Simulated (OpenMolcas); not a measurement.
## Cr⁴⁺: multiconfigurational calculation

Cr⁴⁺, among 4 point charges of −2.5 e at 1.56 Å, tetrahedron (Td), whose field is part of the energies. Computed at this level: state-averaged SS-CASPT2, IPEA shift 0.25, imaginary shift 0.1 hartree, closed shells 3s 3p correlated, active space 2 electrons in the shell 3d, basis ANO-RCC-VDZP, DKH2 scalar Hamiltonian, spin-orbit coupling by RASSI with atomic mean-field integrals (OpenMolcas).

## Input
```
&GATEWAY
Coord
1

Cr 0.0 0.0 0.0
Basis=ANO-RCC-VDZP
Group=NoSym
NoMove
AngMom=0.0 0.0 0.0
AMFI
XField
4 Angstrom 0
0.900666 0.900666 0.900666 -2.500000
0.900666 -0.900666 -0.900666 -2.500000
-0.900666 0.900666 -0.900666 -2.500000
-0.900666 -0.900666 0.900666 -2.500000
&SEWARD
&RASSCF
FileOrb=start.orb
Symmetry=1
Spin=3
nActEl=2 0 0
Inactive=9
Ras2=5
CIRoot=10 10 1
SDav=10
CIMx=300
Iter=120 100
PrWF=0.3
OrbListing=Nothing
MaxOrb=0
>>> COPY $Project.JobIph JOB001
&RASSCF
FileOrb=start.orb
Symmetry=1
Spin=1
nActEl=2 0 0
Inactive=9
Ras2=5
CIRoot=15 15 1
SDav=15
CIMx=300
Iter=120 100
PrWF=0.3
OrbListing=Nothing
MaxOrb=0
>>> COPY $Project.JobIph JOB002
&RASSI
NrOfJobIphs=2 10 15
1 2 3 4 5 6 7 8 9 10
1 2 3 4 5 6 7 8 9 10 11 12 13 14 15
IphNames
JOB001
JOB002
EJob
SpinOrbit
DIPRint=1.0
SOCoupling=1000.0
Subsets=2
Property=9
'ANGMOM' 1 'ANGMOM' 2 'ANGMOM' 3 'MLTPL  1' 1 'MLTPL  1' 2 'MLTPL  1' 3
'AMFI' 1 'AMFI' 2 'AMFI' 3
SOProperty=3
'ANGMOM' 1 'ANGMOM' 2 'ANGMOM' 3
>>> COPY JOB001 $Project.JobIph
&CASPT2
Multistate=10 1 2 3 4 5 6 7 8 9 10
NoMult
Frozen=5
IPEA=0.25
Imaginary=0.1
MaxIter=60
WThr=0.0 0.3 0.05
PrWF=0.5
NoMix
>>> COPY JOB002 $Project.JobIph
&CASPT2
Multistate=15 1 2 3 4 5 6 7 8 9 10 11 12 13 14 15
NoMult
Frozen=5
IPEA=0.25
Imaginary=0.1
MaxIter=60
WThr=0.0 0.3 0.05
PrWF=0.5
NoMix
```

The file start.orb holds starting orbitals from an earlier step. A driver script formed the levels outside the program, from RASSI's spin-orbit matrix and the CASPT2 energies (for multi-state variants, the effective Hamiltonian), averaged over the components of each term or state. The log and the time are those of the CASPT2 step.

Hardware: 1 thread of Arm Neoverse N1, 24 GiB of memory available, shared host.

Run as:
```bash
OMP_NUM_THREADS=1 MOLCAS_MEM=1689 MOLCAS_PROJECT=a pymolcas a.inp > a.log  # once for each step of the input, in one work folder
```

## Output (extracts)
```
--- CASPT2 ---
Orbital specifications:
      -----------------------

      Symmetry species                           1
                                                 a
      Frozen orbitals                            5
      Inactive orbitals                          4
      Active orbitals                            5
      Secondary orbitals                        20
      Deleted orbitals                           0
      Number of basis functions                 34
Type of calculation                        SS-CASPT2
      Fock operator                              state-specific
      IPEA shift                                 0.25
      Real shift                                 0.00
      Imaginary shift                            0.10
      The input orbitals will be transformed to quasi-canonical
Reference energy:       -1059.6117557290
      E2 (Non-variational):      -0.2295107804
      Shift correction:          -0.0000637019
      E2 (Variational):          -0.2295744823
      Total energy:           -1059.8413302113
      Residual norm:              0.0000001006
      Reference weight:           0.96464
      Contributions to the CASPT2 correlation energy
      Active & Virtual Only:         -0.0035673264
      One Inactive Excited:          -0.0777049795
      Two Inactive Excited:          -0.1482384745
Reference energy:       -1059.5900321039
      E2 (Non-variational):      -0.2329178635
      Shift correction:          -0.0000881782
      E2 (Variational):          -0.2330060417
      Total energy:           -1059.8230381456
      Residual norm:              0.0000001680
      Reference weight:           0.96279
      Contributions to the CASPT2 correlation energy
      Active & Virtual Only:         -0.0041273904
      One Inactive Excited:          -0.0793047619
      Two Inactive Excited:          -0.1494857113
::    CASPT2 Root  1     Total energy:  -1059.84133021
::    CASPT2 Root  2     Total energy:  -1059.82303815
::    CASPT2 Root  3     Total energy:  -1059.82200872
::    CASPT2 Root  4     Total energy:  -1059.82154236
::    CASPT2 Root  5     Total energy:  -1059.80655442
::    CASPT2 Root  6     Total energy:  -1059.80737070
::    CASPT2 Root  7     Total energy:  -1059.80685402
::    CASPT2 Root  8     Total energy:  -1059.74528907
::    CASPT2 Root  9     Total energy:  -1059.74568504
::    CASPT2 Root 10     Total energy:  -1059.74619110
--- CASPT2 ---
Orbital specifications:
      -----------------------

      Symmetry species                           1
                                                 a
      Frozen orbitals                            5
      Inactive orbitals                          4
      Active orbitals                            5
      Secondary orbitals                        20
      Deleted orbitals                           0
      Number of basis functions                 34
Type of calculation                        SS-CASPT2
      Fock operator                              state-specific
      IPEA shift                                 0.25
      Real shift                                 0.00
      Imaginary shift                            0.10
      The input orbitals will be transformed to quasi-canonical
Reference energy:       -1059.5317562951
      E2 (Non-variational):      -0.2427747761
      Shift correction:          -0.0000759430
      E2 (Variational):          -0.2428507191
      Total energy:           -1059.7746070142
      Residual norm:              0.0000000788
      Reference weight:           0.96109
      Contributions to the CASPT2 correlation energy
      Active & Virtual Only:         -0.0083494412
      One Inactive Excited:          -0.0789065515
      Two Inactive Excited:          -0.1555187835
Reference energy:       -1059.5317562951
      E2 (Non-variational):      -0.2428758207
      Shift correction:          -0.0000759846
      E2 (Variational):          -0.2429518053
      Total energy:           -1059.7747081004
      Residual norm:              0.0000000783
      Reference weight:           0.96107
      Contributions to the CASPT2 correlation energy
      Active & Virtual Only:         -0.0083494293
      One Inactive Excited:          -0.0789086422
      Two Inactive Excited:          -0.1556177492
::    CASPT2 Root  1     Total energy:  -1059.77460701
::    CASPT2 Root  2     Total energy:  -1059.77470810
::    CASPT2 Root  3     Total energy:  -1059.75909406
::    CASPT2 Root  4     Total energy:  -1059.75903440
::    CASPT2 Root  5     Total energy:  -1059.75713348
::    CASPT2 Root  6     Total energy:  -1059.73090292
::    CASPT2 Root  7     Total energy:  -1059.72287380
::    CASPT2 Root  8     Total energy:  -1059.72351756
::    CASPT2 Root  9     Total energy:  -1059.72180827
::    CASPT2 Root 10     Total energy:  -1059.70991051
::    CASPT2 Root 11     Total energy:  -1059.70985682
::    CASPT2 Root 12     Total energy:  -1059.70618811
::    CASPT2 Root 13     Total energy:  -1059.70570793
::    CASPT2 Root 14     Total energy:  -1059.70600169
::    CASPT2 Root 15     Total energy:  -1059.58553551
```

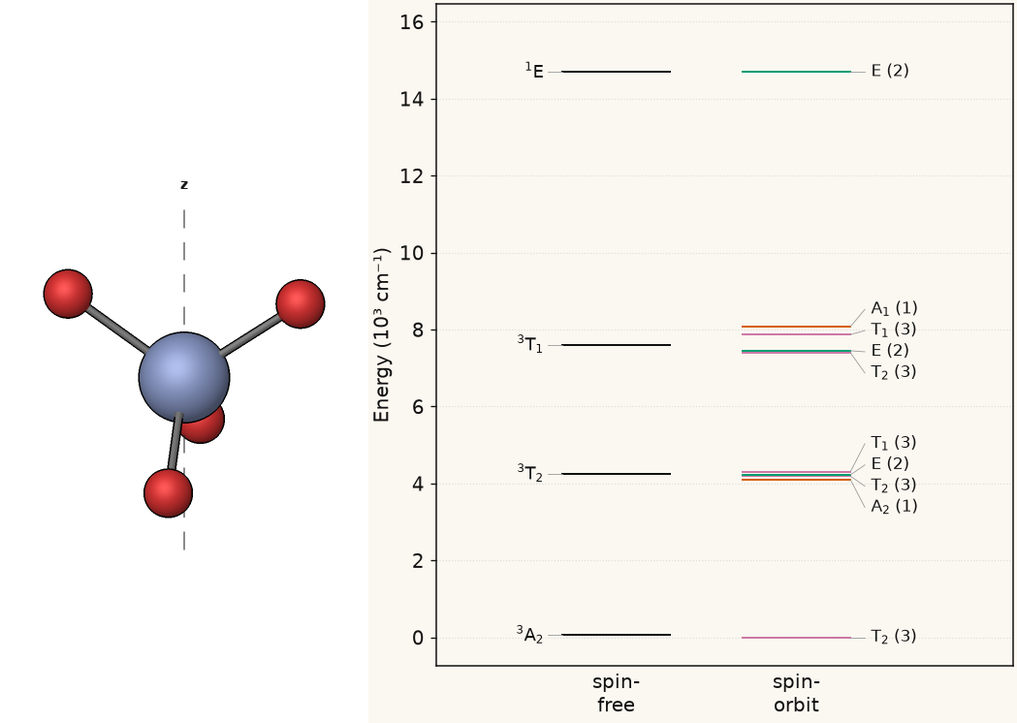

**Figure 1.** Cr⁴⁺ (3d²) among 4 point charges of −2.5 e at 1.56 Å, arranged as: tetrahedron (Td), with its levels. Labels give the representation in O, Td, D4 or D3 as the site allows (double group for half-integer spin) where it could be assigned and, in brackets, the degeneracy; spin-free states, where drawn, share the zero of the spin-orbit levels. The ground level is T₂, 3-fold degenerate, 100 % from states of spin multiplicity 3. The next level lies at 4,100 cm⁻¹ (A₂). The lowest spin-free state is ³A₂, from the free-ion F term; of the same spin there follow at 4,200 cm⁻¹ (³T₂) and 7,550 cm⁻¹ (³T₁) above it.

## Summary

```tsv
quantity	value
outcome	converged; degenerate states are split by up to 430 cm⁻¹
energy of the lowest spin-free term	−1059.84133 hartree
energy of the lowest spin-orbit level	−1059.84159 hartree
CASPT2 correlation energy	−0.2296 hartree
largest spread among components of a term	430.3 cm⁻¹
lowest reference weight	0.948
wall time	3.6 s
```

## Notes

The components of ¹T2, which symmetry makes degenerate, are split by 430 cm⁻¹ in CASPT2, and those of 5 more by over 50 cm⁻¹. This is an artefact; the levels of such states rest on averages and are uncertain by about as much. Limits: point charges lack covalency, field too small at true ligand charges.
